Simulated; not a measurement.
# Optical absorption of ZnO by LDA, PBE and r²SCAN

Zincite (ZnO), space group P6₃mc (No. 186), a = 3.249 Å and c = 5.206 Å. The same cell was run with LDA, PBE and r²SCAN on 9 × 9 × 5 k-points, from independent transitions between the bands. The plot shows ε₂ for a field across the optic axis.

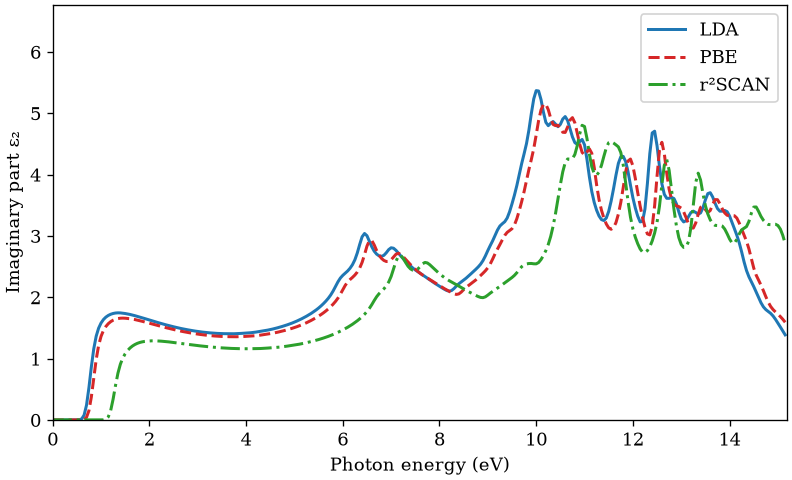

```
functional  smallest vertical gap (eV)  ε∞, field across the optic axis
       LDA                        0.74                             5.43
       PBE                        0.80                             5.19
    r²SCAN                        1.23                             4.37
```

r²SCAN opens the widest vertical gap, 1.23 eV, 0.49 eV more than LDA, and has the lowest ε∞. Small bumps can be left over from the k-mesh. The attraction between electron and hole is left out; it would move strength to lower energies. Local fields are left out. All of these functionals as a rule give too small a gap.

Unless a measurement is named, the values are calculated.

Wall times of the underlying runs (SCF and optical response, ZnO, 4 atoms, k-mesh 8×8×5, dense mesh 9×9×5), all on 4 threads of Arm Neoverse V1, shared host:

| level | cutoff | wall time |
| --- | --- | --- |
| PBE | 420 eV | 44 s |
| LDA | 420 eV | 44 s |
| r2SCAN | 500 eV | 53 s |
